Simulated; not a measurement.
# Ga$_{15}$SiO$_{24}$: geometry relaxation (part 4 of 4)

Ga$_{15}$SiO$_{24}$ (defect cell, 40 atoms in the cell); DFT LDA, scalar-relativistic, plane waves, PAW, spin-polarised; cutoff 420 eV, 2×2×2 k-mesh, Gaussian smearing of 0.01 eV, collinear spins. The structure derives from a Materials Project entry. It belongs to a series of runs on one base structure; here: Si on a Ga site (i), charge +0, atoms relaxed at the host's cell.

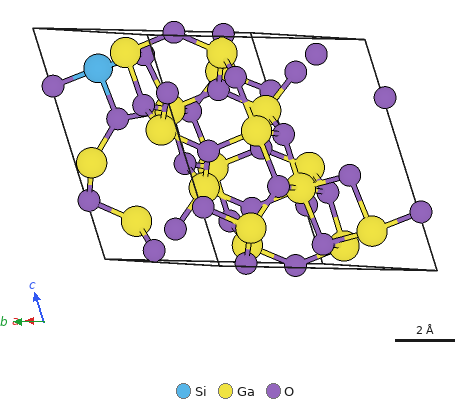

Fig. 1: The geometry at step 4 of the log (ball-and-stick view of the cell of the calculation, seen at an oblique angle).

File populations.tsv, continued
```
25	O	1_2P	-	2.469814	2.469814
26	O	0_2S	-	0.829097	0.829097
26	O	1_2P	-	2.478849	2.478849
27	O	0_2S	-	0.828460	0.828460
27	O	1_2P	-	2.479635	2.479635
28	O	0_2S	-	0.827554	0.827554
28	O	1_2P	-	2.480415	2.480415
29	O	0_2S	-	0.830278	0.830278
29	O	1_2P	-	2.468729	2.468729
30	O	0_2S	-	0.828598	0.828598
30	O	1_2P	-	2.470010	2.470010
31	O	0_2S	-	0.829803	0.829803
31	O	1_2P	-	2.470603	2.470603
32	O	0_2S	-	0.821007	0.821007
32	O	1_2P	-	2.490321	2.490321
33	O	0_2S	-	0.824823	0.824823
33	O	1_2P	-	2.488751	2.488751
34	O	0_2S	-	0.824933	0.824933
34	O	1_2P	-	2.488552	2.488552
35	O	0_2S	-	0.821839	0.821839
35	O	1_2P	-	2.492771	2.492771
36	O	0_2S	-	0.823732	0.823732
36	O	1_2P	-	2.488232	2.488232
37	O	0_2S	-	0.823134	0.823134
37	O	1_2P	-	2.488784	2.488784
38	O	0_2S	-	0.818379	0.818379
38	O	1_2P	-	2.505338	2.505338
39	O	0_2S	-	0.819023	0.819023
39	O	1_2P	-	2.504659	2.504659
```

Trajectory as extended XYZ (Å, eV, eV/Å), 3 of the 7 frames kept, from step=1 to step=7
```
40
Lattice="4.7005 -1.5079 5.5870 6.0675 4.5237 0.0008 -1.3670 6.0316 5.5862" Properties=species:S:1:pos:R:3:forces:R:3 step=1 energy=-69556.06646
Si    7.9390    7.5378    9.3589    0.3524  -0.0249   1.1446
Ga    3.2021    6.0316    3.8310    0.0107  -0.6062   0.5509
Ga    3.2021    0.0000    3.8310    0.1084   0.9764   0.0337
Ga    3.2021    3.0158    3.8310    0.0337  -0.0332  -0.0421
Ga    6.1990    3.0158    7.3431    0.1383  -0.1045  -0.0345
Ga    1.4984    1.5079    1.7561    0.0198   0.0751   0.0437
Ga    6.1990    6.0316    7.3431   -0.5526  -0.4871  -0.4445
Ga    6.1990    9.0473    7.3431   -0.5089   0.3213  -0.2787
Ga    4.6868    4.5237    1.1455    0.2202  -0.0910   0.8834
Ga    3.3198    7.5394    6.7317    0.5197   0.0366   2.4208
Ga    3.3198    1.5079    6.7317    0.1462  -0.1296  -0.1158
Ga    3.3198    4.5237    6.7317    0.3832   0.1535  -0.3815
Ga    6.0813    1.5079    4.4423   -0.3503  -0.0118   0.1996
Ga    4.7143    4.5237   10.0285    0.2776   0.6886   0.1131
Ga    6.0813    4.5237    4.4423   -0.0270  -0.0290  -0.0235
Ga    6.0813    7.5394    4.4423    0.0330  -0.0109  -0.0989
O     3.6838    3.0610    9.7416   -1.8955  -0.9620  -0.4582
O     5.0936    6.0316    4.1581   -0.0668   0.1653   0.0195
O     3.7266    6.0316    9.7443    0.0480  -0.0149  -0.0108
O     5.0936    3.0158    4.1581    0.0695  -0.0019   0.0159
O     4.3075    3.0158    7.0159   -0.1327  -0.0453   0.1509
O     5.6745    6.0316    1.4297    0.0041   0.1575   0.1126
O     4.3075    6.0316    7.0159   -0.0129  -0.1968   0.0120
O     5.6745    3.0158    1.4297    0.1938   0.1864   0.0510
O     3.3687    4.5237    2.4462   -0.0430   0.1135   0.0489
O     3.3687    1.5079    2.4462   -0.0726  -0.1003   0.1153
O     8.0883    6.0392    8.1622    0.1336   1.6982  -0.1307
O     2.0355    4.5091    8.0872   -0.5543  -1.5208   0.7126
O     5.9696    7.4921    8.6522    1.9400   0.5218   1.2361
O     6.0324    4.5237    8.7279    0.1055   0.1009   0.1050
O     7.3994    4.5237    3.1417    0.1591  -0.2402  -0.1173
O     1.3318    3.0158    3.1409   -0.2048   0.1113   0.0106
O     6.5618    7.5394    6.1981    0.1942   0.1048   0.0540
O     6.5618    4.5237    6.1981    0.1347   0.1627   0.2519
O     0.4942    6.0316    6.1973    0.1188  -0.1865   0.0537
O     6.5618    1.5079    6.1981    0.0672   0.0336  -0.1155
O     2.8393    4.5237    4.9759   -0.0605   0.1232   0.0491
O     2.8393    1.5079    4.9759   -0.0805   0.0772   0.1690
O     2.9203    7.5911    5.0646   -0.6317   1.2939  -4.3787
O     8.9340    3.0965    5.0087   -0.2179  -2.3049  -1.9273
40
Lattice="4.7005 -1.5079 5.5870 6.0675 4.5237 0.0008 -1.3670 6.0316 5.5862" Properties=species:S:1:pos:R:3:forces:R:3 step=4 energy=-69557.77513
Si    7.9091    7.5430    9.3732    0.0766   0.0042   0.0487
Ga    3.1877    6.0446    3.8485    0.0943  -0.1132  -0.0649
Ga    3.2066   -0.0024    3.8479   -0.0027   0.1284  -0.0415
Ga    3.1882    3.0163    3.8544    0.0647  -0.0149  -0.1064
Ga    6.2162    3.0178    7.3439    0.0317  -0.0661  -0.0003
Ga    1.4896    1.5040    1.7569   -0.0105   0.0526   0.0803
Ga    6.1867    6.0378    7.3382   -0.0287  -0.0378  -0.0566
Ga    6.2066    9.0524    7.3493   -0.1097   0.0664   0.0207
Ga    4.6772    4.4961    1.1260   -0.0029   0.0318   0.1818
Ga    3.3025    7.5685    6.7108   -0.0171   0.0444   0.1670
Ga    3.3204    1.5219    6.7481    0.1082  -0.0030  -0.0325
Ga    3.3205    4.5193    6.7469    0.0918  -0.0747  -0.0126
Ga    6.1065    1.5125    4.4569   -0.1279   0.0170   0.0762
Ga    4.6845    4.5077   10.0239   -0.0523   0.1059  -0.0390
Ga    6.0804    4.5265    4.4534   -0.0427  -0.0012  -0.0814
Ga    6.0384    7.5593    4.4341    0.0129  -0.1118  -0.0735
O     3.5973    3.0240    9.6954   -0.0030  -0.0044  -0.0296
O     5.0763    6.0305    4.1527   -0.0304   0.0800   0.0271
O     3.7280    6.0420    9.7438    0.0163  -0.0818  -0.0306
O     5.0942    3.0099    4.1727    0.0275  -0.0137   0.0086
O     4.3379    3.0218    6.9976   -0.0374   0.0386   0.0620
O     5.6540    6.0189    1.4120   -0.0214  -0.0143  -0.0297
O     4.2853    6.0513    7.0160    0.0015   0.0164  -0.0064
O     5.6840    3.0134    1.4866    0.0260  -0.0376  -0.0824
O     3.3706    4.5401    2.4511   -0.0283   0.0186  -0.0119
O     3.3604    1.4929    2.4453   -0.0044  -0.0284  -0.0203
O     8.0877    6.1867    8.1035   -0.0333   0.0128   0.0086
O     2.0231    4.3784    8.1038   -0.0002   0.0003  -0.0132
O     6.1610    7.5414    8.8193   -0.0031  -0.0157  -0.0219
O     6.0336    4.5513    8.7372    0.0065   0.0426   0.0218
O     7.4196    4.5001    3.1515    0.0490  -0.0543  -0.0004
O     1.3111    3.0268    3.1493   -0.0272   0.0268   0.0474
O     6.5087    7.5542    6.1998    0.0190   0.0175   0.0438
O     6.6043    4.5405    6.2091    0.0320   0.0213   0.0087
O     0.5017    6.0183    6.1913    0.0457  -0.0466  -0.0364
O     6.5830    1.5007    6.2128    0.0352   0.0027  -0.0465
O     2.8278    4.5439    4.9908   -0.0468   0.0161   0.0424
O     2.8287    1.4925    4.9905   -0.0428   0.0090   0.0433
O     2.9236    7.7048    4.9010   -0.0422  -0.0409  -0.0226
O     8.9902    2.8586    4.9019   -0.0237   0.0073  -0.0279
40
Lattice="4.7005 -1.5079 5.5870 6.0675 4.5237 0.0008 -1.3670 6.0316 5.5862" Properties=species:S:1:pos:R:3:forces:R:3 step=7 energy=-69557.78290
Si    7.9100    7.5427    9.3794    0.0025  -0.0007  -0.0226
Ga    3.1894    6.0394    3.8474    0.0004  -0.0078  -0.0029
Ga    3.2031    0.0034    3.8489   -0.0007   0.0084  -0.0047
Ga    3.1904    3.0159    3.8504   -0.0007   0.0002   0.0005
Ga    6.2203    3.0160    7.3422    0.0009  -0.0003  -0.0009
Ga    1.4897    1.5055    1.7602    0.0013   0.0002  -0.0014
Ga    6.1880    6.0371    7.3336    0.0000  -0.0053  -0.0042
Ga    6.2021    9.0547    7.3498    0.0045   0.0045  -0.0030
Ga    4.6766    4.4991    1.1338    0.0003  -0.0011   0.0021
Ga    3.2997    7.5682    6.7179    0.0002  -0.0002   0.0011
Ga    3.3273    1.5249    6.7504   -0.0005  -0.0039  -0.0014
Ga    3.3250    4.5154    6.7492   -0.0002   0.0052  -0.0031
Ga    6.0996    1.5095    4.4597   -0.0009   0.0008   0.0001
Ga    4.6817    4.5116   10.0199    0.0032   0.0019   0.0024
Ga    6.0775    4.5265    4.4478    0.0004   0.0005   0.0022
Ga    6.0399    7.5559    4.4339    0.0028  -0.0033   0.0014
O     3.5983    3.0224    9.6943   -0.0027   0.0007  -0.0018
O     5.0741    6.0325    4.1538   -0.0016   0.0025  -0.0012
O     3.7244    6.0400    9.7351   -0.0015  -0.0024  -0.0004
O     5.0940    3.0086    4.1694    0.0011   0.0006  -0.0003
O     4.3416    3.0231    7.0117   -0.0042  -0.0021   0.0018
O     5.6569    6.0194    1.4085   -0.0011   0.0013  -0.0001
O     4.2859    6.0517    7.0126    0.0024  -0.0002   0.0013
O     5.6850    3.0131    1.4712    0.0025   0.0004   0.0022
O     3.3693    4.5403    2.4532   -0.0012  -0.0001   0.0008
O     3.3581    1.4929    2.4482   -0.0021   0.0000   0.0012
O     8.0872    6.1860    8.1031    0.0003   0.0044   0.0008
O     2.0228    4.3790    8.1040   -0.0005  -0.0026   0.0004
O     6.1573    7.5409    8.8197    0.0009   0.0001   0.0092
O     6.0353    4.5545    8.7368   -0.0004   0.0032   0.0011
O     7.4201    4.4974    3.1498    0.0011  -0.0038   0.0011
O     1.3116    3.0274    3.1510   -0.0021   0.0009  -0.0001
O     6.5103    7.5561    6.2007    0.0010  -0.0006   0.0056
O     6.6072    4.5395    6.2043   -0.0005   0.0013   0.0001
O     0.5060    6.0182    6.1873   -0.0007  -0.0007   0.0008
O     6.5885    1.4997    6.2111   -0.0024   0.0003   0.0011
O     2.8259    4.5409    4.9942    0.0005   0.0000  -0.0008
O     2.8248    1.4967    4.9954    0.0009  -0.0001   0.0000
O     2.9198    7.7001    4.9029   -0.0020   0.0014   0.0061
O     8.9889    2.8617    4.9046   -0.0014  -0.0035   0.0055
```

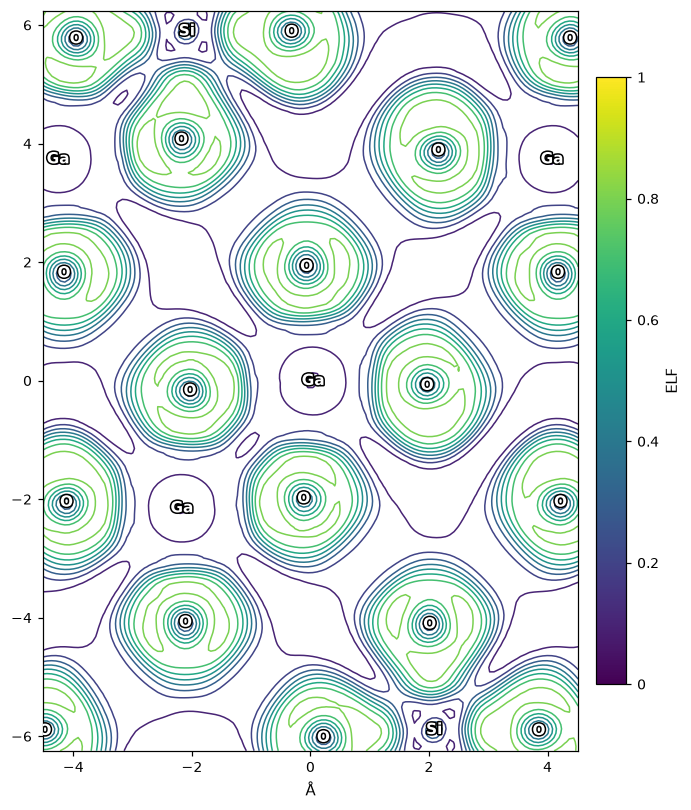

Fig. 2: ELF on the (11̄0) plane of the calculation cell. Atoms in the plane: Si, Ga and O. Si–O (1.78 Å): the ELF peaks at about 0.85 between the atoms, which marks a polar covalent bond. Ga–O (1.93 Å): the ELF is about 0.35 at the midpoint. Ga–O (1.95 Å): the ELF is about 0.35 at the midpoint. Ga–O (1.99 Å): the ELF is about 0.30 at the midpoint. The plotted fields are those of the smooth pseudo-waves, so they aren't physical inside the PAW spheres.

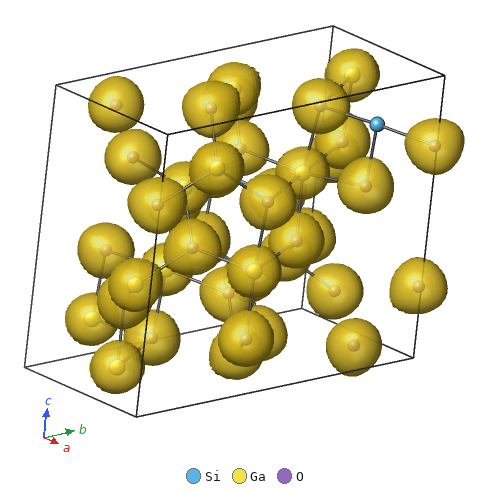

Fig. 3: Isosurface of the valence electron density at 1 e/Å³ (yellow), seen slightly off an axis. Sticks mark near contacts. The outline is the calculation cell. At this value the density breaks into separate islands; it holds about 70 % of the electrons treated as valence (semicore included). It is pinched off along the Si–O (1.77 Å), Ga–O (1.82 Å), Si–O (1.84 Å) and Ga–O (1.86 Å) contacts. On the grid the lowest density along these lines, outside the cores, is 0.69 e/Å³ (Si–O, 1.77 Å), 0.86 e/Å³ (Ga–O, 1.82 Å), 0.59 e/Å³ (Si–O, 1.84 Å) and 0.79 e/Å³ (Ga–O, 1.86 Å).

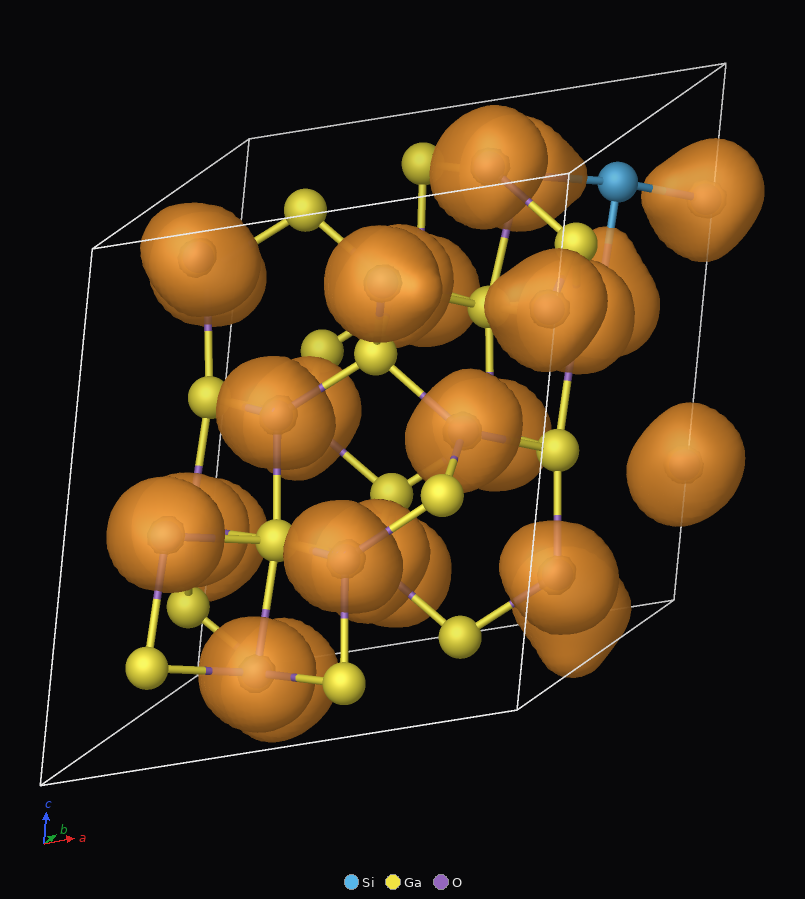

Fig. 4: Isosurface of the ELF at 0.6 (orange), seen slightly off an axis. Only the valence region is drawn (cores and ρ < 0.01 e/Å³ removed). Sticks mark near contacts. The outline is the calculation cell. Profiles from the grid: Si–O (1.77 Å): the ELF peaks at about 0.85 between the atoms, which marks a polar covalent bond. Ga–O (1.82 Å): the ELF is about 0.40 at the midpoint.

Timing: the LDA relaxation behind this (40 atoms in its input) took 12 min of wall time on 4 threads of AMD EPYC (Zen 3), with a peak memory of 2 GiB. Launch command: `dft run input.yaml --threads 4 --pin off --max-ram 8192MiB --backend cpu --events-out ev --progress --plain --runs-dir out`. The machine was shared with other jobs. The program was a development build.
